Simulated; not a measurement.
## Run report: C₆Si₄, single-point calculation

The run: single-point calculation of C₆Si₄. Method and program: RKS B3LYP-D4/6-31G.

The geometry comes from this level: PBE-D4/def2-SVP.

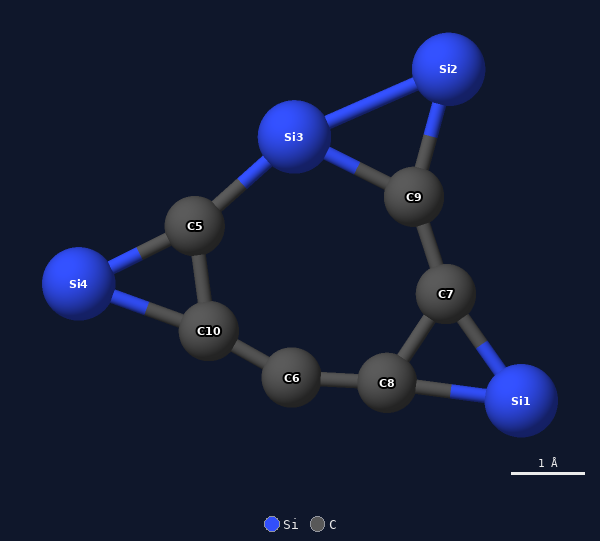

Fig. 1: The structure as given in the input (ball-and-stick view, seen on its broad side; atoms are numbered from 1 in the order of the input). Bond lengths as drawn: C–C 1.32 to 1.47 Å, C–Si 1.79 to 1.92 Å and Si–Si 2.33 Å.

**Input**
```yaml
crystal:
  periodic: [false, false, false]
  atoms:
    - {symbol: Si, position_ang: [-1.464716, -2.650993, -1.111522]}
    - {symbol: Si, position_ang: [-1.579487, 1.951303, -2.041456]}
    - {symbol: Si, position_ang: [0.012082, 1.869405, -0.341725]}
    - {symbol: Si, position_ang: [2.335516, 1.091268, 2.314329]}
    - {symbol: C, position_ang: [1.136499, 1.238305, 0.988310]}
    - {symbol: C, position_ang: [0.580855, -1.184327, 0.859614]}
    - {symbol: C, position_ang: [-1.023903, -0.904143, -0.941983]}
    - {symbol: C, position_ang: [-0.281490, -1.738315, 0.021327]}
    - {symbol: C, position_ang: [-0.956332, 0.498533, -1.123153]}
    - {symbol: C, position_ang: [1.240975, -0.171047, 1.376280]}
basis:
  gaussian: {orbitals: 6-31G}
hamiltonian: {xc: {name: B3LYP}, dispersion: d4}
scf: {omitted_lower_state_checks: [starts]}
output: {orbitals: {seedname: orbitals}}
```

Command:
```bash
dft run in.yaml --threads 4 --pin off --events-out ev --progress --plain --max-ram 4787MiB
```

**Output**
```
Functional definition: B3LYP
  name "B3LYP"
  cite "Stephens, Devlin, Chabalowski & Frisch, J. Phys. Chem. 98, 11623 (1994) doi:10.1021/j100096a001"
  cite "Becke, Phys. Rev. A 38, 3098 (1988) doi:10.1103/PhysRevA.38.3098"
  cite "Lee, Yang & Parr, Phys. Rev. B 37, 785 (1988) doi:10.1103/PhysRevB.37.785"
  cite "Vosko, Wilk & Nusair, Can. J. Phys. 58, 1200 (1980) doi:10.1139/p80-159"
  parameter a0 = 0.2
  parameter ax = 0.72
  parameter ac = 0.81
  exchange = (1 - a0 - ax)*slater_x + ax*b88_x + a0*exact_x
  correlation = (1 - ac)*vwn_rpa_c + ac*lyp_c
these checks for a lower state are left out or cut short: starts
1322 factors; integrals over basis functions are off by at most 1.7e-4 eV
mean field evaluation 1: about -37701.2066 eV, gradient 7.8e1 eV
mean field evaluation 2: about -37538.6466 eV, gradient 2.2e2 eV
mean field evaluation 4: about -37714.5876 eV, gradient 3.8e1 eV
mean field evaluation 8: about -37719.5604 eV, gradient 5.1e-1 eV
mean field evaluation 16: about -37719.5584 eV, gradient 1.6e-3 eV
mean field -37719.55843067 eV, -1386.1682050921 hartree, gradient 6.8e-5 eV, S^2 0.000000; 0 other end points of the search recorded, 0 dependent functions left out
reference -37719.55872984 eV, -1386.1682160863 hartree; 46, 46 occupied and 60, 60 virtual orbitals, 1322 factors
Total energy: -37720.63420917 eV, -1386.2077392230 hartree
Checks for a lower state left out: starts
```

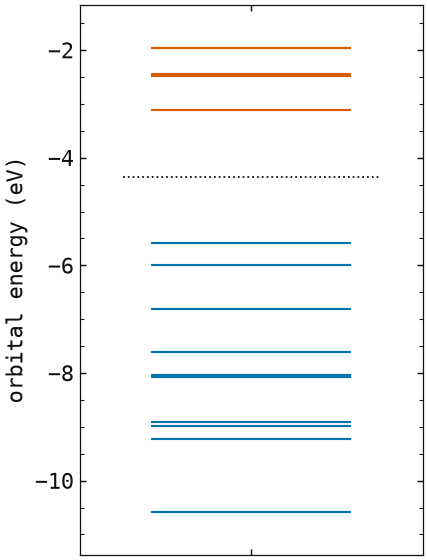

Fig. 2: Orbital energies near the frontier; the dotted line parts filled from empty levels, and levels within 0.02 eV of each other stand side by side. Highest filled −5.58 eV, lowest empty −3.12 eV, 2.46 eV apart.

**Results in brief**

```tsv
quantity	value
outcome	converged
total energy	−37720.6342 eV
mean-field energy	−37719.5587 eV
dispersion energy	−1.0755 eV
SCF solution under orbital rotations	stable
HOMO	−5.58 eV
LUMO	−3.12 eV
hardware	4 threads of Arm Neoverse V2, 23 GiB of memory available, shared host
wall time	1.8 s (CPU time 6.6 s)
peak memory	0.32 GiB
```
